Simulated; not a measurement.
# SiC (Moissanite 3C, F-43m): ε∞ along the axis against strain, fitted and tested on a withheld row

System: SiC (Moissanite 3C, F-43m), 1 C and 1 Si in the cell. From the study “SiC (Moissanite 3C, F-43m) under biaxial strain in the (001) plane”.

Method: DFT PBE, scalar-relativistic, plane waves, PAW; PAW set soft_1. Settings shared by all rows: cutoff 420 eV. Only the zone centre was solved, so an instability at another wavevector cannot show here.

Stress is positive in compression; energies are extrapolated to zero smearing, and E0 is that at rest; the axis is the normal of the plane; the edges not held and the atoms are relaxed in each cell.

Results; the value marked ? is withheld:

```csv
strain (%),ε∞ along the axis
-4,?
-3,7.0695
-2,7.0382
-1,7.0154
0,7.0010
1,6.9950
2,6.9975
3,7.0086
4,7.0285
```

Q: Choose a law, fit it, and give the withheld ε∞ along the axis (strain = -4 %).

**Law.** No simple law fixes how ε∞ follows the strain; it is smooth while the state stays the same, so a cubic is fitted. In symbols, ε∞ = c0 + c1 x + c2 x² + c3 x³, x in %.

**Fit.** Least squares on 8 rows gives c0 = 7.00095, c1 = -0.010232, c2 = 0.0042343 and c3 = 1.0859e-5.

```csv
strain (%),computed,fit,computed − fit
-3,7.0695,7.06946,0.00004
-2,7.0382,7.03826,-0.00006
-1,7.0154,7.01541,-0.00001
0,7.0010,7.00095,0.00005
1,6.9950,6.99496,0.00004
2,6.9975,6.99751,-0.00001
3,7.0086,7.00866,-0.00006
4,7.0285,7.02847,0.00003
```

At zero strain ε∞ changes by -0.146 % for each percent of strain.

**Prediction.** At strain = -4 % the law predicts 7.10893. The computed value is 7.1093, 0.00037 above the prediction (under 0.1 % of it). The row lies beyond the fitted rows, so this is an extrapolation. The miss is 8.8 times the rms residual of the fit, 0.00004.

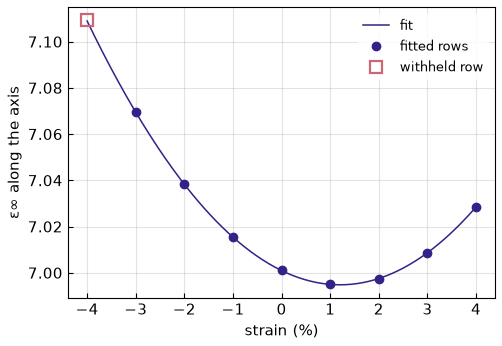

The rows, the fitted law and the withheld row.

Wall times in the study that this comes from, which may hold more runs than are used here (PBE, SiC, 2 atoms, cutoff 420 eV), all on 4 threads of Arm Neoverse V1, shared host:

| run | k-mesh | runs | wall time |
| --- | --- | --- | --- |
| cell relaxation | 10×10×10 | 1 | 2.5 s |
| cell relaxation | 12×12×12 | 9 | 1.3 to 6.2 s each |
| DFPT phonons | 12×12×12 | 9 | 11 to 34 s each |

[Logs are printed without paths, hosts, clocks, repeated set-up lines and the standing remarks that a program may print on its own settings, such as how far it seeks lower states.]

[Hosts, paths, dates, database ids (printed as entryN), source tags and the programs' standing remarks are cut or masked in the printed files.]
